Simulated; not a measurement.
# How Rb reflects light

Rb (space group Im3̄m, No. 229), with a = 5.605 Å. The program computed the response with PBE, for independent particles, on a mesh of 10 × 10 × 10 k-points. The carriers enter as a Drude term with a damping of 0.05 eV, which is set by hand.

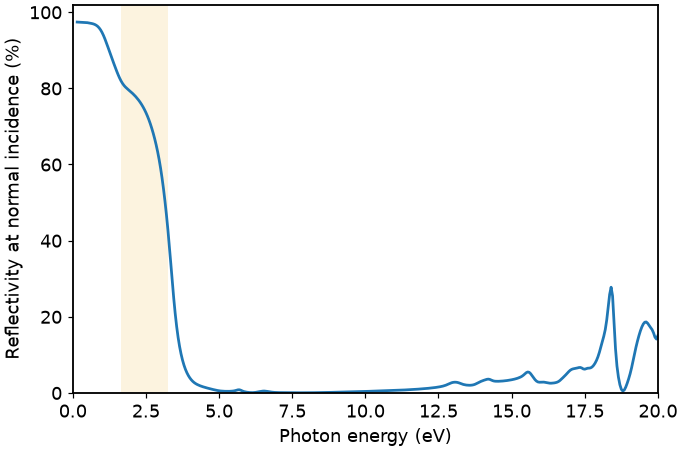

At 0.5 eV the metal reflects 97 % of the light. Within the visible range (shaded) the value runs between 42 and 82 %. Reflectivity falls under one half at 3.2 eV. The carriers alone would have a plasma energy of 3.8 eV; transitions between bands shape the curve as well.

Local fields are left out.

The run (SCF and optical response, PBE, Rb, 1 atom, k-mesh 8×8×8, cutoff 420 eV, dense mesh 10×10×10) took 6.1 s on 4 threads of Intel Xeon Platinum 8488C (Sapphire Rapids), shared host.
